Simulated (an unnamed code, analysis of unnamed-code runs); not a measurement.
# Where V_Br (site 2) puts its levels in the gap of Li6MgBr8 (Fm-3m)

Aim: at which Fermi levels does V_Br (site 2) in Li6MgBr8 (Fm-3m) change its charge? The model is a cell of 60 host atoms with 1 Br taken out.

Main program and level: unnamed code; place-levels on LDA runs: charge-transition levels and formation energies with image-charge correction and potential alignment at the atomic sites.

## 1. Starting point

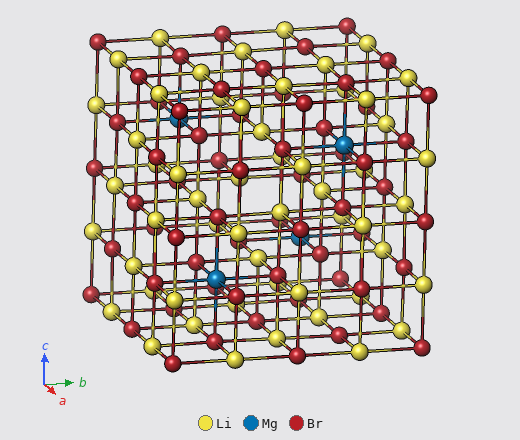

The starting structure, seen slightly off an axis (lithium yellow, magnesium blue, bromine red). Some periodic images of atoms are drawn too.

The cell holds 59 atoms: 24 Li, 4 Mg and 31 Br. Its edges and angles: a = 10.635 Å, b = 10.635 Å, c = 10.635 Å, α = 90.0°, β = 90.0°, γ = 90.0°. It derives from Li6MgBr8 (space group Fm-3m). Nearest the centre at fractional (0.250, 0.250, 0.750): Li2 at 2.66 Å, Li7 at 2.66 Å, Li13 at 2.66 Å, Li9 at 2.66 Å, Li21 at 2.66 Å, Li17 at 2.66 Å, Br54 at 3.76 Å, Br48 at 3.76 Å.

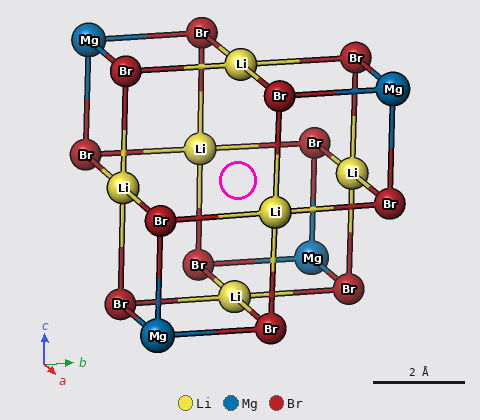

The atoms within 5 Å of the centre. A ring marks the centre wherever it is empty.

Known beforehand: the electronic dielectric constant, 3.52, and the static one, 11.03, from a response run on this crystal (DFPT, PBEsol) at that run's own cell.

The cell's shortest repeat is 10.6 Å.

## 2. What was run first

Levels follow from differences of total energies between charge states, each relaxed by itself.

Each atom starts 0.08 Å or so off its site in a random direction: a symmetric start keeps its symmetry, and would miss off-centre moves and Jahn–Teller distortions. Forces are taken at the zone centre alone. The cell holds 1 electron fewer than the neutral one, with a uniform background that keeps it neutral on the whole.

The sampling was tested on the host first: at the k-points planned (1x1x1 Gamma-centred) its energy lies 0.014 eV an atom from the dense-mesh value, under the bound of 0.02 eV set for this test; that bounds the host's error, not the defect's.

One of the inputs; charge, spin and start change from state to state.

qp1.relax_smeared/input.yaml

```yaml
crystal:
  lattice:
    - [10.63463671, 0.0, 0.0]
    - [0.0, 10.63463671, 0.0]
    - [0.0, 0.0, 10.63463671]
  atoms:
    - { symbol: Li, position: [0.25, 0.0, 0.25] }
    - { symbol: Li, position: [0.25, 0.5, 0.75] }
    - { symbol: Li, position: [0.75, 0.0, 0.75] }
[... 4 atom lines left out ...]
    - { symbol: Li, position: [0.5, 0.75, 0.25] }
[... 1 atom line left out ...]
    - { symbol: Li, position: [0.0, 0.75, 0.25] }
[... 3 atom lines left out ...]
    - { symbol: Li, position: [0.25, 0.5, 0.25] }
[... 3 atom lines left out ...]
    - { symbol: Li, position: [0.25, 0.75, 0.5] }
[... 3 atom lines left out ...]
    - { symbol: Li, position: [0.25, 0.75, 0.0] }
[... 3 atom lines left out ...]
    - { symbol: Mg, position: [0.0, 0.5, 0.5] }
    - { symbol: Mg, position: [0.5, 0.0, 0.5] }
[... 9 atom lines left out ...]
    - { symbol: Br, position: [0.0, 0.2470069, 0.0] }
[... 1 atom line left out ...]
    - { symbol: Br, position: [0.5, 0.2470069, 0.5] }
[... 1 atom line left out ...]
    - { symbol: Br, position: [0.2529931, 0.0, 0.5] }
    - { symbol: Br, position: [0.2529931, 0.5, 0.0] }
[... 2 atom lines left out ...]
    - { symbol: Br, position: [0.2470069, 0.0, 0.0] }
    - { symbol: Br, position: [0.2470069, 0.5, 0.5] }
[... 2 atom lines left out ...]
    - { symbol: Br, position: [0.0, 0.0, 0.7529931] }
[... 2 atom lines left out ...]
    - { symbol: Br, position: [0.5, 0.5, 0.7529931] }
[... 1 atom line left out ...]
    - { symbol: Br, position: [0.0, 0.5, 0.7470069] }
    - { symbol: Br, position: [0.5, 0.0, 0.7470069] }
[... 1 atom line left out ...]
    - { symbol: Br, position: [0.0, 0.2529931, 0.5] }
[... 1 atom line left out ...]
    - { symbol: Br, position: [0.5, 0.2529931, 0.0] }
    - { symbol: Br, position: [0.5, 0.7529931, 0.5] }
  supercell: [1, 1, 1]
  defects: [{ vacancy: 32 }]
total_charge: 1
basis:
  ecutwfc: 420
  xc_grid: 2
hamiltonian:
  xc: lda
kpoints:
  mp_grid: { grid: [1, 1, 1] }
scf:
  occupations: { method: fermi_dirac, width: 0.01 }
  max_iter: 60
output:
  forces: true
  charged_corrections: { epsilon: 3.52, static_epsilon: 11.03 }
relax:
  f_tol: 0.01
  max_steps: 80
  random_displacement: { amplitude: 0.08, seed: 7 }
checkpoint:
  write: "../qp1.relax_smeared.run"
  compress: false
  write_wavefunctions: true
  write_every: 100000
```

Launch:

```console
$ dft run input.yaml --threads 4 --pin off --max-ram 7536MiB --backend cpu --events-out ev --progress --plain --runs-dir out
```

The run of this state that the levels use, under LDA:

qp1.point/input.yaml

```yaml
crystal:
  checkpoint: "../qp1.relax_smeared.run"
  host: checkpoint
total_charge: 1
basis:
  ecutwfc: 420
  xc_grid: 2
hamiltonian:
  xc: lda
kpoints:
  mp_grid: { grid: [1, 1, 1] }
scf:
  occupations: { method: fermi_dirac, width: 0.01 }
  max_iter: 60
output:
  forces: true
  eigenvalues: true
  charged_corrections:
    epsilon: 3.52
    static_epsilon: 11.03
    defect_position: [0.25, 0.25, 0.75]
  eigenstates: { localisation: true }
  populations: true
  band_densities: [{ bands: [v1, v1] }, { bands: [c1, c1] }]
  write_density: true
  write_potential: true
  volumetric_format: npy
checkpoint:
  write: "../qp1.point.run"
  compress: false
  write_wavefunctions: false
  write_every: 100000
```

Relaxations under LDA at the zone centre alone; times on 4 threads of Arm Neoverse V2, shared host:

| charge | moment (μB) | occupations | outcome | steps | largest displacement against the far atoms (Å) | time |
| --- | --- | --- | --- | --- | --- | --- |
| +1 | 0 | fermi-dirac | converged | 4 | 0.22 | 20 s |
| 0 | 1 | fermi-dirac | converged | 4 | 0.03 | 38 s |

Single points under LDA at the zone centre alone; times on 4 threads of Arm Neoverse V2, shared host:

| charge | moment (μB) | occupations | outcome | time |
| --- | --- | --- | --- | --- |
| +1 | 0 | fermi-dirac | converged | 8.1 s |
| 0 | 1 | fermi-dirac | converged | 23 s |

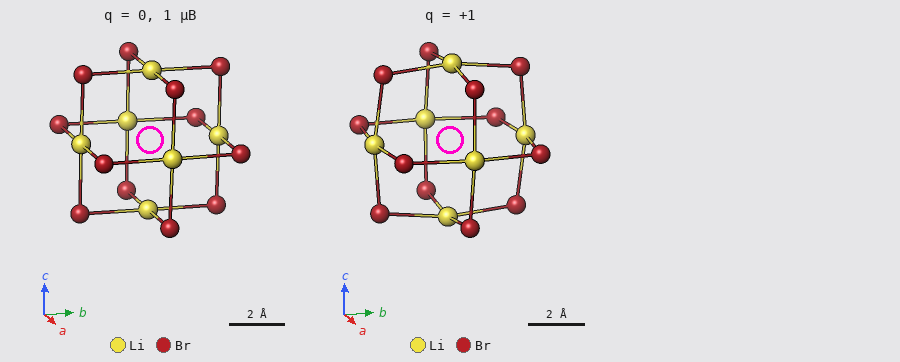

The structures near the centre after relaxation with LDA, by charge. A ring marks the centre wherever it is empty.

Distances (Å) from the ideal centre to the nearest atoms after relaxation with LDA:

| charge | moment (μB) | 1. | 2. | 3. | 4. | 5. | 6. |
| --- | --- | --- | --- | --- | --- | --- | --- |
| 0 | 1 | Li 2.65 | Li 2.65 | Li 2.65 | Li 2.65 | Li 2.66 | Li 2.66 |
| +1 | 0 | Li 2.87 | Li 2.87 | Li 2.88 | Li 2.88 | Li 2.89 | Li 2.89 |

## 3. place-levels, LDA

A charged cell interacts with its images and the background, and its potential has another zero than the host's. place-levels removes the first by a point-charge model, screened by the static dielectric constant since the ions have relaxed around the charge, and the second by comparing potentials at atoms far from the defect.

The host is a run of the defect-free crystal in the same cutoffs, grids and k-points, so that basis and sampling errors cancel in part in the differences. Its band edges come from a run of the primitive cell that searches the zone for them. Chemical potentials are energies per atom of Br (solid Br2 (Cmce)), run with the same functional and cutoff.

levels.point.yaml

```yaml
host:
  run: host.point.run
  levels_from: { run: edges.point.run }
states: [qp1.point.run, q0_M1.point.run]
geometry_from:
  qp1.point.run: qp1.relax_smeared.run
  q0_M1.point.run: q0_M1.relax_smeared.run
  host.point.run: host.relax.run
chemical_potentials:
  Br:
    energy: -2693.842563
    dataset: "<sha256 of the dataset>"
epsilon: 3.52
static_epsilon: 11.03
vertical:
  - { from: qp1.point.run, to: qp1.point_neutral.run }
```

Launch:

```console
$ dft place-levels levels.point.yaml -- --threads 4 --pin off --max-ram 7536MiB
```

Numbers of over 12 decimals in the logs are rounded to 6 here.

The log of the run:

```text
[... repeated set-up lines and file paths are left out, and long positions are rounded to six places ...]
(+1/0) 3.728 eV above the valence edge, 0.940 eV under the conduction edge
formation energy of charge +1: +0.204 eV with the Fermi level at the valence edge
formation energy of charge 0: +3.932 eV with the Fermi level at the valence edge
vertical +1 to 0: no energy, since no alignment is typed
  the change from vertical[0].from (qp1.point.run) to vertical[0].to (qp1.point_neutral.run): by its potential at epsilon 3.52 it stands at 0.251 0.249 0.750, with an rms radius of about 3.2 Å (1.8 1.8 1.8 Å across the planes of the cell's vectors); [...]
  edges by lda of host.levels_from (edges.point.run), its mesh sampled to repeats of 37.60 Å (the valence edge -0.016 eV and the conduction edge -0.007 eV from those of the host's own run), gap 4.667 eV; the host is sampled to repeats of 10.63 Å
  the defect's cells are sampled to repeats of 10.63 Å, like sampling
  charge +1: -96051.5673 eV with its correction of -0.065 eV, at epsilon 11.03, aligned at sites: -0.2389 eV, mean over 37 atomic sites at or beyond 5.32 Å from the defect at [0.2500, 0.2500, 0.7500], with +0.000000 for the charge's moments and without [...]
  charge 0: +0.000 eV for its dipole among its images, +0.000 omitted
  of states[0] (qp1.point.run): its only k-point is the zone centre, where a defect's energies can be off by tenths of an eV or more: see "From the zone centre to a mesh" in the quickstart
  of states[1] (q0_M1.point.run): its only k-point is the zone centre, where a defect's energies can be off by tenths of an eV or more: see "From the zone centre to a mesh" in the quickstart
  of vertical[0].from (qp1.point.run): its only k-point is the zone centre, where a defect's energies can be off by tenths of an eV or more: see "From the zone centre to a mesh" in the quickstart
  of vertical[0].to (qp1.point_neutral.run): its only k-point is the zone centre, where a defect's energies can be off by tenths of an eV or more: see "From the zone centre to a mesh" in the quickstart
```

Elapsed: 0.2 s, on 4 threads of Arm Neoverse V2, shared host.

Levels between the charges placed, in eV above the valence top:

|  | gap (eV) | (+1/0) |
| --- | --- | --- |
| LDA | 4.67 | 3.73 |

Corrections by state:

| charge | moment (μB) | image terms and alignment (eV) | band filling (eV) | ε used | over the lowest of its charge, as the program ranks them, band filling apart (eV) |
| --- | --- | --- | --- | --- | --- |
| +1 | 0.0 | -0.065 | - | 11.03 | 0.000 |
| 0 | 1.0 | 0.000 | - | - | 0.000 |

The charged structures listed were also run neutral, and place-levels reads from each pair, by the potential or the spins, how wide the charge is by which they differ; that can be the carrier of either run.

| charge | rms radius (Å) | spread where it is widest against the cell (Å) | wide from (Å) | reading |
| --- | --- | --- | --- | --- |
| +1 | 3.2 | 1.83 | 1.84 | narrow |

The neutral runs of these pairs need not share the spin of the lowest neutral state, and very wide values only mean spread over the cell.

From the program's caveats on the states, each cut to its opening words:

- charge +1, 0 (1 μB): its only k-point is the zone centre, where a defect's energies can be off by tenths of an eV or more

Chemical potentials of the elements' reference phases, run alike. Formation energy by charge state (elemental references; gap 4.67 eV):

| charge | at valence top (eV) | at conduction bottom (eV) | correction included (eV) |
| --- | --- | --- | --- |
| +1 | 0.20 | 4.87 | -0.06 |
| 0 | 3.93 | 3.93 | 0.00 |

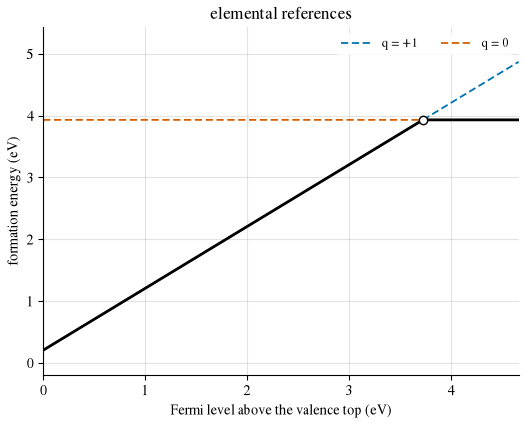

Formation energy against Fermi level; the thick line follows the lowest charge state and circles mark the transition levels.

Charge transition levels, in eV, zero at the valence-band top of the host:

|  | conduction bottom | valence top |
| --- | --- | --- |
| V_Br2 | 4.67 | 0.00 |

|  | level | energy (eV) |
| --- | --- | --- |
| V_Br2 | (+1/0) | 3.73 |

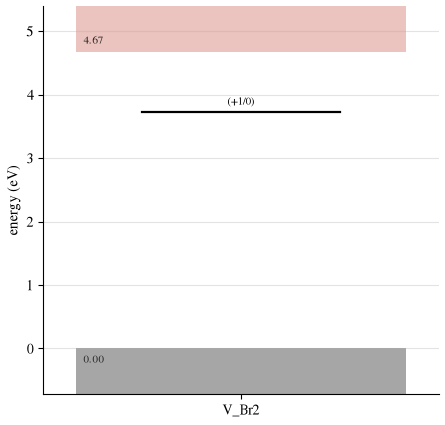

Charge transition levels. Shaded: valence and conduction bands.

## 4. Results

| Quantity | Value |
| --- | --- |
| gap of the host | 4.67 eV (LDA) |
| level (plus 1/0) | 3.73 eV above the valence top |
| lowest of the charges placed, just above the valence top (0.02 eV) | +1 |
| lowest of the charges placed, just below the conduction bottom (0.02 eV) | 0 |
| lowest formation energy at mid-gap of the charges run, elemental references | 2.54 eV |

In words: Of the charges placed (0 and +1), the lowest changes at 3.73 eV (+1/0) above the valence top, in a gap of 4.67 eV. Charges above +1 and below 0 were not placed, so these runs say nothing of levels that involve them. States placed: +1 at 0 μB; 0 at 1 μB. Other spin states or structures, where not listed, weren't placed. Limits: sampling at the zone centre alone can move energies of charged and open-shell states by tenths of an eV or more in cells of this size; LDA makes the gap too small and tends to spread out bound carriers.

[Logs are printed without paths, hosts, clocks, repeated set-up lines and the standing remarks that a program may print on its own settings, such as how far it seeks lower states.]

[Hosts, paths, dates, database ids (printed as entryN), source tags and the programs' standing remarks are cut or masked in the printed files.]

[Where a table of states has a column of steps, it counts the stored structures, which are thinned; the runs took as many ionic steps or more.]

[A defect's name tells the site on which it was built; relaxed atoms can leave that site.]

[For some hosts the program warned that the k-mesh of the response run may be too coarse for force constants and the static dielectric constant; such warnings are not shown here.]
